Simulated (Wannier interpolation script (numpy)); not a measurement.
# The intrinsic spin Hall effect of HgPd

HgPd (space group P4/mmm, No. 123); a = 3.026 Å and c = 3.702 Å. The run is a PBE calculation with spin–orbit coupling in the unnamed code; Wannier functions (5 × 5 × 4 k-points) carry it to the 70 × 70 × 56 points of the sum, with Fermi occupations at 300 K. σ^z_xy is the flow along x of spin along z, driven by a field along y. Values are in (ħ/e) S/cm and double in the other common unit, ħ/2e. Here x lies along a and z along c.

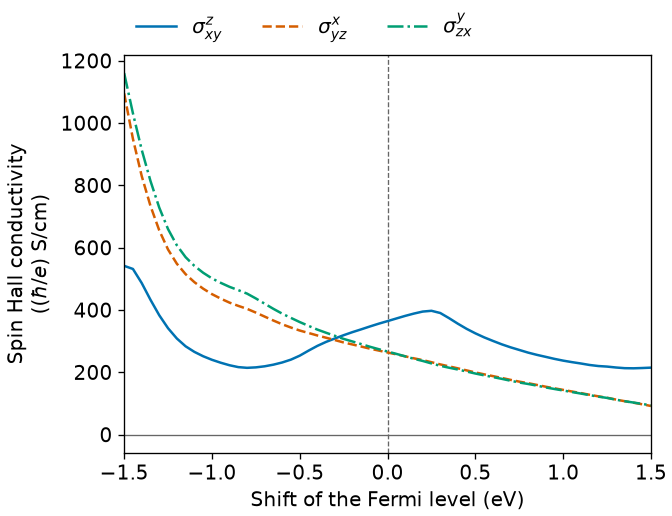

The component σ^z_xy of the neutral crystal, at zero shift, is 364 (ħ/e) S/cm. Moving the Fermi level by 0.1 eV either way leaves it at 347 to 381 (ħ/e) S/cm. σ^z_xy keeps its sign over the range shown. σ^z_xy lies farthest from zero at −1.50 eV, the edge of the range, with 542 (ħ/e) S/cm. Other potentials or Wannier functions can move such values by a tenth or more. Small kinks in the curve can come from the finite mesh. The other components shown are σ^x_yz = 264 and σ^y_zx = 266 (ħ/e) S/cm at the Fermi level, so the response depends on how spin and current lie to the crystal axes. Moving along the axis means filling or emptying the same bands, so it only hints at what an alloy would do. Only the intrinsic part is computed, which comes from the bands of the perfect crystal; scattering at impurities adds to it in experiment.

The run (Wannier interpolation script, sums over meshes up to 70×70×56, PBE, spin-orbit, HgPd, 2 atoms, k-mesh 5×5×4, cutoff 890 eV) took 65 s on 2 threads of Intel Xeon 6975P-C (Granite Rapids), shared host. The earlier runs whose files it reads are not counted.
